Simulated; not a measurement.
## C10H8CrO4: single-point calculation

- system: C10H8CrO4 (Cr(C6H5OMe)(CO)3), multiplicity 5
- method: UKS r2SCAN-D4/def2-TZVP

The geometry comes from this level: PBE-D4/def2-SVP.

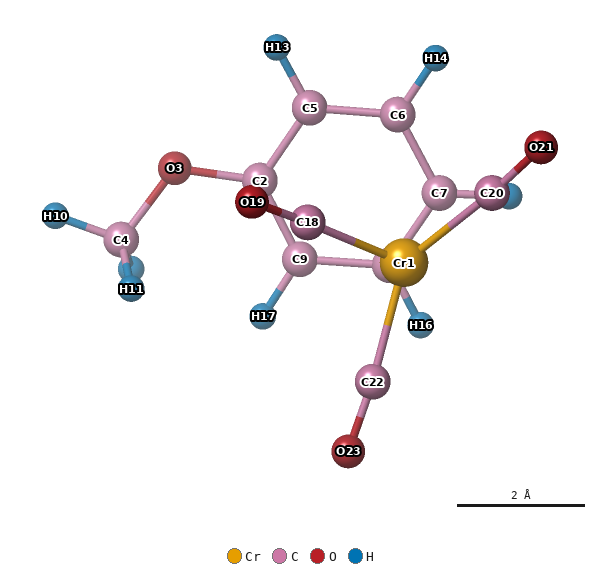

**Figure 1.** The input geometry (ball-and-stick view, seen at a tilt; atoms are numbered from 1 in the order of the input). Sticks mark near contacts.

## Input file
```yaml
crystal:
  periodic: [false, false, false]
  atoms:
    - {symbol: Cr, position_ang: [-1.019167, 0.724620, -1.626985]}
    - {symbol: C, position_ang: [0.857948, -0.331462, 1.108057]}
    - {symbol: O, position_ang: [1.970587, -1.085448, 1.268899]}
    - {symbol: C, position_ang: [1.859737, -2.493537, 1.138597]}
    - {symbol: C, position_ang: [1.051809, 1.073450, 1.161016]}
    - {symbol: C, position_ang: [-0.022812, 1.935975, 0.952897]}
    - {symbol: C, position_ang: [-1.335046, 1.433474, 0.736005]}
    - {symbol: C, position_ang: [-1.531238, 0.030389, 0.709342]}
    - {symbol: C, position_ang: [-0.430219, -0.850264, 0.871124]}
    - {symbol: H, position_ang: [2.879637, -2.899619, 1.268461]}
    - {symbol: H, position_ang: [1.477880, -2.780864, 0.133837]}
    - {symbol: H, position_ang: [1.194482, -2.930144, 1.917049]}
    - {symbol: H, position_ang: [2.070069, 1.451722, 1.328334]}
    - {symbol: H, position_ang: [0.142207, 3.023570, 0.973031]}
    - {symbol: H, position_ang: [-2.193261, 2.118182, 0.687483]}
    - {symbol: H, position_ang: [-2.547248, -0.384560, 0.641150]}
    - {symbol: H, position_ang: [-0.605479, -1.932627, 0.824055]}
    - {symbol: C, position_ang: [0.763929, 0.379694, -2.264197]}
    - {symbol: O, position_ang: [1.799068, 0.174029, -2.757881]}
    - {symbol: C, position_ang: [-1.166223, 2.601262, -2.116907]}
    - {symbol: O, position_ang: [-1.173038, 3.733268, -2.393659]}
    - {symbol: C, position_ang: [-1.821081, -0.966472, -2.138706]}
    - {symbol: O, position_ang: [-2.222542, -2.024630, -2.421024]}
basis:
  gaussian: {orbitals: def2-TZVP, initial_orbitals: start.molden}
magnetization: {spin_polarized: true, initial_magnetization: 4}
hamiltonian: {xc: r2scan, dispersion: d4}
scf: {omitted_lower_state_checks: [starts]}
output: {orbitals: {seedname: orbitals}}
```

Command:
```bash
dft run in.yaml --threads 4 --pin off --events-out ev --progress --plain --max-ram 9574MiB
```

## What the program printed
```
Functional definition: r2SCAN
  name "r2SCAN"
  cite "Furness, Kaplan, Ning, Perdew & Sun, J. Phys. Chem. Lett. 11, 8208 (2020) doi:10.1021/acs.jpclett.0c02405"
  cite "Furness, Kaplan, Ning, Perdew & Sun, J. Phys. Chem. Lett. 11, 9248 (2020) doi:10.1021/acs.jpclett.0c03077"
  parent r2scan
  parameter k0 = 0.174
  parameter k1 = 0.065
  parameter a1 = 4.9479
  exchange = r2scan_x(k0 = k0, k1 = k1, a1 = a1)
  correlation = r2scan_c
these checks for a lower state are left out or cut short: starts
3185 factors; their error is unknown
mean field evaluation 1: about -47106.7080 eV, gradient 6.4e0 eV
mean field evaluation 2: about -47106.8816 eV, gradient 2.5e-1 eV
mean field evaluation 4: about -47106.8214 eV, gradient 8.3e-3 eV
mean field evaluation 8: about -47106.8214 eV, gradient 1.4e-5 eV
mean field -47106.82140277 eV, -1731.1437564014 hartree, gradient 1.5e-5 eV, S^2 6.089780; 0 other end points of the search recorded, 0 dependent functions left out
reference -47106.82142537 eV, -1731.1437572321 hartree; 64, 60 occupied and 463, 467 virtual orbitals, 3185 factors
Total energy: -47107.07991526 eV, -1731.1532565603 hartree
Checks for a lower state left out: starts
```

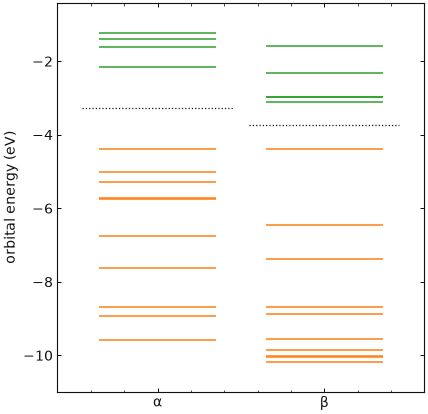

**Figure 2.** Orbital energies near the frontier for α and β spins; the dotted line parts filled from empty levels, and levels within 0.02 eV of each other stand side by side. α: highest filled −4.39 eV, lowest empty −2.15 eV, 2.24 eV apart; β: highest filled −4.38 eV, lowest empty −3.12 eV, 1.26 eV apart.

## Key numbers

| quantity | value |
| --- | --- |
| outcome | converged |
| total energy | −47107.0799 eV |
| mean-field energy | −47106.8214 eV |
| dispersion energy | −0.2585 eV |
| ⟨S²⟩ | 6.090 |
| SCF solution under orbital rotations | stable |
| HOMO (either spin) | −4.38 eV |
| LUMO (either spin) | −3.12 eV |
| hardware | 4 threads of Arm Neoverse N1, 23 GiB of memory available, shared host |
| wall time | 2 min (CPU time 7.8 min) |
| peak memory | 2 GiB |
